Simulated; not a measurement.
**SiPNH+ (triplet): one geometry, many settings**

Aim: run SiPNH+ (triplet) at one geometry under a spread of methods and options, and see what each costs and gives.

The runs use an electronic-structure code, Gaussian basis; the settings change from run to run.

27 further runs of the same task are left out: 2 for a known fault of the program, 11 that didn't finish, 14 set aside as unsound or not needed. Runs told in other sessions of the task aren't counted.

**1. The geometry**

The geometry is a PBE0/def2-TZVP stationary point (not a proven minimum) of the parent state, kept for this charge and spin.

4 atoms, charge 1, spin multiplicity 3.

Atoms are counted from 1 here; the program's logs count them from 0.

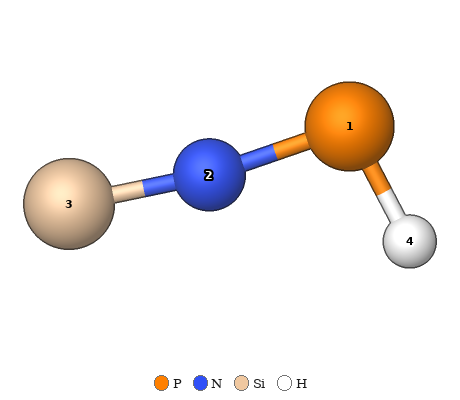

The geometry (phosphorus orange, nitrogen blue, silicon light orange, hydrogen white); atoms are numbered from 1 in the order of the file.

**2. BCCD on ROHF/cc-pVDZ**

Input file in.yaml:

```yaml
crystal:
  periodic: [false, false, false]
  atoms:
    - {symbol: P, position_ang: [0.000000, -0.087651, 1.520772]}
    - {symbol: N, position_ang: [0.000000, 0.068024, -0.109044]}
    - {symbol: Si, position_ang: [0.000000, 0.015891, -1.689645]}
    - {symbol: H, position_ang: [0.000000, 1.305416, 1.863064]}
basis:
  gaussian: {orbitals: cc-pVDZ}
total_charge: 1
magnetization: {spin_polarized: false, initial_magnetization: 2}
correlation: {method: bccd, electrons: outside_noble_gas}
scf: {omitted_lower_state_checks: [cluster_reference]}
```

Launch:

```console
> dft run in.yaml --threads 1 --pin off --events-out ev --progress --plain --max-ram 2393MiB
```

The log of the run:

```text
Functional definition: HF
  name "HF"
  cite "Fock, Z. Phys. 61, 126 (1930) doi:10.1007/BF01340294"
  parent pbe
  exchange = exact_x
  correlation = 0
these checks for a lower state are left out or cut short: cluster_reference
556 factors; integrals over basis functions are off by at most 1.4e-3 eV
mean field evaluation 1: about -18614.3653 eV, gradient 5.6e1 eV
mean field evaluation 2: about -18614.4263 eV, gradient 5.6e1 eV
mean field evaluation 4: about -18622.0131 eV, gradient 8.6e0 eV
mean field evaluation 8: about -18622.3398 eV, gradient 1.1e0 eV
mean field evaluation 16: about -18622.3628 eV, gradient 1.9e-5 eV
mean field evaluation 32: about -18620.6751 eV, gradient 1.3e-6 eV
mean field evaluation 64: about -18622.2487 eV, gradient 5.6e-1 eV
mean field evaluation 96: about -18622.2525 eV, gradient 6.0e-1 eV
mean field -18622.36277293 eV, -684.3592092144 hartree, gradient 2.1e-6 eV, S^2 2.000000; 9 other end points of the search recorded, 0 dependent functions left out
11 core orbitals not correlated: weight in the atoms' cores, before any rotation towards them, 1.000 or more for the frozen orbitals, at most 0.000 for the correlated occupied ones
reference -18622.36277293 eV, -684.3592092144 hartree; 8, 6 occupied and 36, 38 virtual orbitals, 556 factors
second order -8.65374464 eV of doubles, -0.10185636 eV of singles
cycle   1  -9.01070899 eV  change   -2.5e-1 eV  update   1.2e-1
cycle   2  -9.39259362 eV  change   -3.8e-1 eV  update   4.7e-2
cycle   3  -9.53380671 eV  change   -1.4e-1 eV  update   3.7e-2
cycle   4  -9.53538624 eV  change   -1.6e-3 eV  update   2.0e-2
cycle   5  -9.53318675 eV  change    2.2e-3 eV  update   1.4e-2
cycle   6  -9.53047994 eV  change    2.7e-3 eV  update   6.3e-3
cycle   7  -9.52955518 eV  change    9.2e-4 eV  update   3.1e-3
cycle   8  -9.53093426 eV  change   -1.4e-3 eV  update   1.8e-3
cycle   9  -9.53238986 eV  change   -1.5e-3 eV  update   1.1e-3
cycle  10  -9.53160296 eV  change    7.9e-4 eV  update   6.1e-4
cycle  11  -9.53198436 eV  change   -3.8e-4 eV  update   3.6e-4
cycle  12  -9.53200391 eV  change   -2.0e-5 eV  update   2.2e-4
cycle  13  -9.53195216 eV  change    5.2e-5 eV  update   1.2e-4
cycle  14  -9.53203769 eV  change   -8.6e-5 eV  update   7.7e-5
cycle  15  -9.53198870 eV  change    4.9e-5 eV  update   3.9e-5
cycle  16  -9.53199258 eV  change   -3.9e-6 eV  update   2.0e-5
cycle  17  -9.53198366 eV  change    8.9e-6 eV  update   1.1e-5
Total energy: -18631.89475659 eV, -684.7095031529 hartree
Checks for a lower state left out: cluster_reference
```

It took 3.9 s on 1 thread of Arm Neoverse V1, shared host.

From the report: correlation -9.5320 eV; largest double amplitude 0.07.

**3. CCSDT on UHF/STO-3G**

Input file in.yaml:

```yaml
crystal:
  periodic: [false, false, false]
  atoms:
    - {symbol: P, position_ang: [0.000000, -0.087651, 1.520772]}
    - {symbol: N, position_ang: [0.000000, 0.068024, -0.109044]}
    - {symbol: Si, position_ang: [0.000000, 0.015891, -1.689645]}
    - {symbol: H, position_ang: [0.000000, 1.305416, 1.863064]}
basis:
  gaussian: {orbitals: STO-3G}
total_charge: 1
magnetization: {spin_polarized: true, initial_magnetization: 2}
correlation: {method: ccsdt, electrons: outside_noble_gas}
output: {forces: true}
```

The command is unchanged.

The log of the run:

```text
Functional definition: HF
  name "HF"
  cite "Fock, Z. Phys. 61, 126 (1930) doi:10.1007/BF01340294"
  parent pbe
  exchange = exact_x
  correlation = 0
422 factors; integrals over basis functions are off by at most 3.2e-8 eV
mean field evaluation 1: about -18406.0979 eV, gradient 2.5e1 eV
mean field evaluation 2: about -18406.1479 eV, gradient 2.5e1 eV
mean field evaluation 4: about -18410.9147 eV, gradient 2.3e0 eV
mean field evaluation 8: about -18411.4079 eV, gradient 5.6e-1 eV
mean field evaluation 16: about -18411.4412 eV, gradient 1.9e-5 eV
mean field evaluation 32: about -18410.4758 eV, gradient 2.3e-3 eV
mean field evaluation 64: about -18410.4746 eV, gradient 7.9e-2 eV
mean field evaluation 96: about -18406.2495 eV, gradient 4.9e-4 eV
mean field evaluation 128: about -18408.7604 eV, gradient 7.9e-2 eV
mean field evaluation 160: about -18408.7638 eV, gradient 1.0e-1 eV
mean field evaluation 192: about -18407.3540 eV, gradient 6.1e-2 eV
mean field evaluation 224: about -18408.7473 eV, gradient 1.8e0 eV
mean field -18411.44117801 eV, -676.6079835688 hartree, gradient 2.7e-6 eV, S^2 2.013956; 10 other end points of the search recorded, 0 dependent functions left out
determinant -18411.44117801 eV, -676.6079835688 hartree, with singles and doubles -18415.41664043 eV, -676.7540791182 hartree
determinant -18410.47384336 eV, -676.5724346761 hartree, with singles and doubles -18413.75712973 eV, -676.6930932245 hartree
determinant -18408.86016647 eV, -676.5131331443 hartree, with singles and doubles -18412.45706833 eV, -676.6453168495 hartree
11 core orbitals not correlated: weight in the atoms' cores, before any rotation towards them, 1.000 or more for the frozen orbitals, at most 0.000 for the correlated occupied ones
reference -18411.44117801 eV, -676.6079835688 hartree; 8, 6 occupied and 5, 7 virtual orbitals, 422 factors
second order -2.95099563 eV of doubles, -0.00000000 eV of singles
cycle   1  -3.26462224 eV  change   -3.1e-1 eV  update   1.4e-1
cycle   2  -3.69475085 eV  change   -4.3e-1 eV  update   7.6e-2
cycle   3  -4.08757802 eV  change   -3.9e-1 eV  update   5.6e-2
cycle   4  -4.14678779 eV  change   -5.9e-2 eV  update   3.0e-2
cycle   5  -4.20454203 eV  change   -5.8e-2 eV  update   2.3e-2
cycle   6  -4.22148055 eV  change   -1.7e-2 eV  update   1.2e-2
cycle   7  -4.23262220 eV  change   -1.1e-2 eV  update   8.9e-3
cycle   8  -4.23719118 eV  change   -4.6e-3 eV  update   5.8e-3
cycle   9  -4.23634547 eV  change    8.5e-4 eV  update   4.5e-3
cycle  10  -4.24227710 eV  change   -5.9e-3 eV  update   3.4e-3
cycle  11  -4.24306647 eV  change   -7.9e-4 eV  update   2.6e-3
cycle  12  -4.24270755 eV  change    3.6e-4 eV  update   1.7e-3
cycle  13  -4.24324171 eV  change   -5.3e-4 eV  update   1.0e-3
cycle  14  -4.24366698 eV  change   -4.3e-4 eV  update   7.0e-4
cycle  15  -4.24528774 eV  change   -1.6e-3 eV  update   4.8e-4
cycle  16  -4.24604319 eV  change   -7.6e-4 eV  update   2.7e-4
cycle  17  -4.24586577 eV  change    1.8e-4 eV  update   1.7e-4
cycle  18  -4.24572623 eV  change    1.4e-4 eV  update   1.1e-4
cycle  19  -4.24559416 eV  change    1.3e-4 eV  update   6.6e-5
cycle  20  -4.24554569 eV  change    4.8e-5 eV  update   4.2e-5
cycle  21  -4.24559801 eV  change   -5.2e-5 eV  update   3.0e-5
cycle  22  -4.24562983 eV  change   -3.2e-5 eV  update   1.8e-5
cycle  23  -4.24563198 eV  change   -2.1e-6 eV  update   1.2e-5
cycle  24  -4.24563084 eV  change    1.1e-6 eV  update   9.9e-6
cycle  25  -4.24561860 eV  change    1.2e-5 eV  update   8.4e-6
cycle  26  -4.24561750 eV  change    1.1e-6 eV  update   6.9e-6
cycle  27  -4.24563321 eV  change   -1.6e-5 eV  update   5.2e-6
cycle  28  -4.24563503 eV  change   -1.8e-6 eV  update   3.6e-6
cycle  29  -4.24563961 eV  change   -4.6e-6 eV  update   2.7e-6
cycle  30  -4.24563859 eV  change    1.0e-6 eV  update   2.0e-6
cycle  31  -4.24563629 eV  change    2.3e-6 eV  update   1.2e-6
cycle  32  -4.24563651 eV  change   -2.2e-7 eV  update   7.9e-7
cycle  33  -4.24563679 eV  change   -2.8e-7 eV  update   4.1e-7
the calculation of the forces begins
Total energy: -18415.68681480 eV, -676.7640078431 hartree
Atom 0 at     0.000000    -0.087651     1.520772 Å, force     0.000000     0.177568     1.198116 eV/Å
Atom 1 at     0.000000     0.068024    -0.109044 Å, force    -0.000000    -0.180276     1.588100 eV/Å
Atom 2 at     0.000000     0.015891    -1.689645 Å, force    -0.000000    -0.001351    -3.050504 eV/Å
Atom 3 at     0.000000     1.305416     1.863064 Å, force    -0.000000     0.004060     0.264288 eV/Å
Dipole moment:    -0.000000     0.048543    -0.045551 e Å
```

Run time: 5.5 s. Hardware: 1 thread of Arm Neoverse V1, shared host.

From the report: ⟨S²⟩ of the determinant 2.014 (pure triplet: 2.00); correlation -4.2456 eV; T1 0.074; largest double amplitude 0.11.

**4. BCCD/cc-pVDZ**

Edit in.yaml of step 3 so:

```diff
@@ -8,6 +8,6 @@
 basis:
-  gaussian: {orbitals: STO-3G}
+  gaussian: {orbitals: cc-pVDZ}
 total_charge: 1
 magnetization: {spin_polarized: true, initial_magnetization: 2}
-correlation: {method: ccsdt, electrons: outside_noble_gas}
-output: {forces: true}
+hamiltonian: {xc: {name: PBE}}
+correlation: {method: bccd, electrons: outside_noble_gas}
```

Launched as before.

The log of the run:

```text
Functional definition: PBE
  name "PBE"
  cite "Perdew, Burke & Ernzerhof, Phys. Rev. Lett. 77, 3865 (1996) doi:10.1103/PhysRevLett.77.3865"
  parent pbe
  parameter kappa = 0.804
  parameter beta = 0.06672455060314922
  exchange = pbe_x(kappa = kappa, mu = beta*pi^2/3)
  correlation = pbe_c(beta = beta)
556 factors; integrals over basis functions are off by at most 1.4e-3 eV
mean field evaluation 1: about -18621.5588 eV, gradient 7.6e1 eV
mean field evaluation 2: about -18621.5543 eV, gradient 7.7e1 eV
mean field evaluation 4: about -18645.3617 eV, gradient 2.2e1 eV
mean field evaluation 8: about -18652.1459 eV, gradient 2.6e0 eV
mean field evaluation 16: about -18652.2169 eV, gradient 2.1e-3 eV
mean field evaluation 32: about -18652.2169 eV, gradient 2.6e-2 eV
mean field evaluation 64: about -18632.5374 eV, gradient 1.4e1 eV
mean field -18652.21690004 eV, -685.4563281499 hartree, gradient 4.9e-7 eV, S^2 2.004872; 2 other end points of the search recorded, 0 dependent functions left out
11 core orbitals not correlated: weight in the atoms' cores, before any rotation towards them, 1.000 or more for the frozen orbitals, at most 0.000 for the correlated occupied ones
reference -18621.57376883 eV, -684.3302138483 hartree; 8, 6 occupied and 36, 38 virtual orbitals, 556 factors
second order -9.49647198 eV of doubles, -0.52804556 eV of singles
cycle   1  -9.63874543 eV  change    3.8e-1 eV  update   1.2e-1
cycle   2  -10.02245314 eV  change   -3.8e-1 eV  update   5.2e-2
cycle   3  -10.14541521 eV  change   -1.2e-1 eV  update   1.8e-2
cycle   4  -10.16365471 eV  change   -1.8e-2 eV  update   8.8e-3
cycle   5  -10.16463439 eV  change   -9.8e-4 eV  update   4.2e-3
cycle   6  -10.16452716 eV  change    1.1e-4 eV  update   2.4e-3
cycle   7  -10.16363801 eV  change    8.9e-4 eV  update   1.4e-3
cycle   8  -10.16366506 eV  change   -2.7e-5 eV  update   6.6e-4
cycle   9  -10.16374517 eV  change   -8.0e-5 eV  update   3.4e-4
cycle  10  -10.16364292 eV  change    1.0e-4 eV  update   2.1e-4
cycle  11  -10.16363946 eV  change    3.5e-6 eV  update   1.3e-4
cycle  12  -10.16363151 eV  change    8.0e-6 eV  update   7.8e-5
cycle  13  -10.16366966 eV  change   -3.8e-5 eV  update   3.7e-5
cycle  14  -10.16369590 eV  change   -2.6e-5 eV  update   2.2e-5
cycle  15  -10.16368433 eV  change    1.2e-5 eV  update   1.2e-5
cycle  16  -10.16368439 eV  change   -5.7e-8 eV  update   7.7e-6
Total energy: -18631.73745322 eV, -684.7037223605 hartree
```

It took 6 s on 1 thread of Arm Neoverse V1, shared host.

From the report: ⟨S²⟩ of the determinant 2.005 (pure triplet: 2.00); correlation -10.1637 eV; largest double amplitude 0.07.

**5. MP2 on UHF/6-31G***

Edit in.yaml of step 4 so:

```diff
@@ -8,6 +8,6 @@
 basis:
-  gaussian: {orbitals: cc-pVDZ}
+  gaussian: {orbitals: "6-31G*"}
 total_charge: 1
 magnetization: {spin_polarized: true, initial_magnetization: 2}
-hamiltonian: {xc: {name: PBE}}
-correlation: {method: bccd, electrons: outside_noble_gas}
+correlation: {method: mp2, electrons: valence}
+accuracy: high
```

Launched as before.

The log of the run:

```text
Functional definition: HF
  name "HF"
  cite "Fock, Z. Phys. 61, 126 (1930) doi:10.1007/BF01340294"
  parent pbe
  exchange = exact_x
  correlation = 0
1032 factors; integrals over basis functions are off by at most 4.1e-9 eV
mean field evaluation 1: about -18613.2840 eV, gradient 4.2e1 eV
mean field evaluation 2: about -18613.3418 eV, gradient 4.2e1 eV
mean field evaluation 4: about -18621.4500 eV, gradient 3.7e0 eV
mean field evaluation 8: about -18621.6672 eV, gradient 2.5e-1 eV
mean field evaluation 16: about -18621.6736 eV, gradient 7.4e-5 eV
mean field evaluation 32: about -18620.3784 eV, gradient 1.7e-8 eV
mean field evaluation 64: about -18619.9673 eV, gradient 6.6e0 eV
mean field evaluation 96: about -18621.6335 eV, gradient 5.5e-1 eV
mean field evaluation 128: about -18621.6736 eV, gradient 6.7e-4 eV
mean field -18621.67361245 eV, -684.3338830339 hartree, gradient 3.2e-8 eV, S^2 2.032744; 12 other end points of the search recorded, 0 dependent functions left out
11 core orbitals not correlated: weight in the atoms' cores, before any rotation towards them, 1.000 or more for the frozen orbitals, at most 0.000 for the correlated occupied ones
reference -18621.67361245 eV, -684.3338830339 hartree; 8, 6 occupied and 36, 38 virtual orbitals, 1032 factors
second order -8.23833918 eV of doubles, -0.00000000 eV of singles
Total energy: -18629.91195163 eV, -684.6366364147 hartree
```

Run time: 3.5 s. Hardware: 1 thread of Arm Neoverse V1, shared host.

From the report: ⟨S²⟩ of the determinant 2.033 (pure triplet: 2.00).

**6. CCSD(T) on UHF/def2-mTZVP**

Edit in.yaml of step 5 so:

```diff
@@ -8,6 +8,7 @@
 basis:
-  gaussian: {orbitals: "6-31G*"}
+  gaussian: {orbitals: def2-mTZVP, point_charges: [{charge: 1.00, position_ang: [4.247, 0.413, 0.109]}]}
 total_charge: 1
 magnetization: {spin_polarized: true, initial_magnetization: 2}
-correlation: {method: mp2, electrons: valence}
-accuracy: high
+correlation: {method: ccsd_t, electrons: outside_noble_gas}
+scf: {omitted_lower_state_checks: [cluster_reference]}
+output: {forces: true}
```

Same command.

The log of the run:

```text
Functional definition: HF
  name "HF"
  cite "Fock, Z. Phys. 61, 126 (1930) doi:10.1007/BF01340294"
  parent pbe
  exchange = exact_x
  correlation = 0
these checks for a lower state are left out or cut short: cluster_reference
548 factors; integrals over basis functions are off by at most 1.3e-3 eV
mean field evaluation 1: about -18610.7222 eV, gradient 4.6e1 eV
mean field evaluation 2: about -18610.7282 eV, gradient 4.6e1 eV
mean field evaluation 4: about -18620.0459 eV, gradient 4.3e0 eV
mean field evaluation 8: about -18620.2977 eV, gradient 2.5e-1 eV
mean field evaluation 16: about -18620.0633 eV, gradient 1.5e0 eV
mean field evaluation 32: about -18618.7812 eV, gradient 1.2e-1 eV
mean field -18620.30060526 eV, -684.2834259501 hartree, gradient 3.1e-6 eV, S^2 2.030699; 7 other end points of the search recorded, 0 dependent functions left out
11 core orbitals not correlated: weight in the atoms' cores, before any rotation towards them, 1.000 or more for the frozen orbitals, at most 0.000 for the correlated occupied ones
reference -18620.30060526 eV, -684.2834259501 hartree; 8, 6 occupied and 47, 49 virtual orbitals, 548 factors
second order -8.55728422 eV of doubles, -0.00000000 eV of singles
cycle   1  -8.79461266 eV  change   -2.4e-1 eV  update   1.1e-1
cycle   2  -9.21126879 eV  change   -4.2e-1 eV  update   4.0e-2
cycle   3  -9.33525086 eV  change   -1.2e-1 eV  update   2.4e-2
cycle   4  -9.32955926 eV  change    5.7e-3 eV  update   9.9e-3
cycle   5  -9.33540169 eV  change   -5.8e-3 eV  update   5.9e-3
cycle   6  -9.33647012 eV  change   -1.1e-3 eV  update   2.7e-3
cycle   7  -9.33653737 eV  change   -6.7e-5 eV  update   1.2e-3
cycle   8  -9.33719727 eV  change   -6.6e-4 eV  update   7.0e-4
cycle   9  -9.33712022 eV  change    7.7e-5 eV  update   3.8e-4
cycle  10  -9.33707770 eV  change    4.3e-5 eV  update   2.2e-4
cycle  11  -9.33720144 eV  change   -1.2e-4 eV  update   1.1e-4
cycle  12  -9.33717198 eV  change    2.9e-5 eV  update   6.4e-5
cycle  13  -9.33719686 eV  change   -2.5e-5 eV  update   3.3e-5
cycle  14  -9.33715852 eV  change    3.8e-5 eV  update   1.7e-5
cycle  15  -9.33715272 eV  change    5.8e-6 eV  update   8.2e-6
cycle  16  -9.33715976 eV  change   -7.0e-6 eV  update   3.9e-6
cycle  17  -9.33715962 eV  change    1.4e-7 eV  update   1.9e-6
cycle  18  -9.33716003 eV  change   -4.1e-7 eV  update   9.3e-7
cycle  19  -9.33715912 eV  change    9.1e-7 eV  update   4.4e-7
perturbative correction -0.44157939 eV, -0.0162277434 hartree
the calculation of the forces begins
mean field evaluation 64: about -18620.3006 eV, gradient 3.1e-6 eV
Total energy: -18630.07934377 eV, -684.6427879622 hartree
Atom 0 at     0.000000    -0.087651     1.520772 Å, force    -0.330520     0.497523    -1.015954 eV/Å
Atom 1 at     0.000000     0.068024    -0.109044 Å, force     0.339618    -0.472496     3.220205 eV/Å
Atom 2 at     0.000000     0.015891    -1.689645 Å, force    -0.434213    -0.107706    -2.848225 eV/Å
Atom 3 at     0.000000     1.305416     1.863064 Å, force    -0.074640     0.046387     0.618214 eV/Å
Dipole moment:    -0.193442     0.057401    -0.026168 e Å
Checks for a lower state left out: cluster_reference
```

Wall time 16 s (1 thread of Arm Neoverse V1, shared host); peak memory 0.27 GiB.

From the report: ⟨S²⟩ of the determinant 2.031 (pure triplet: 2.00); correlation -9.7787 eV; T1 0.028; largest double amplitude 0.06.

[end of part 1 of 2]
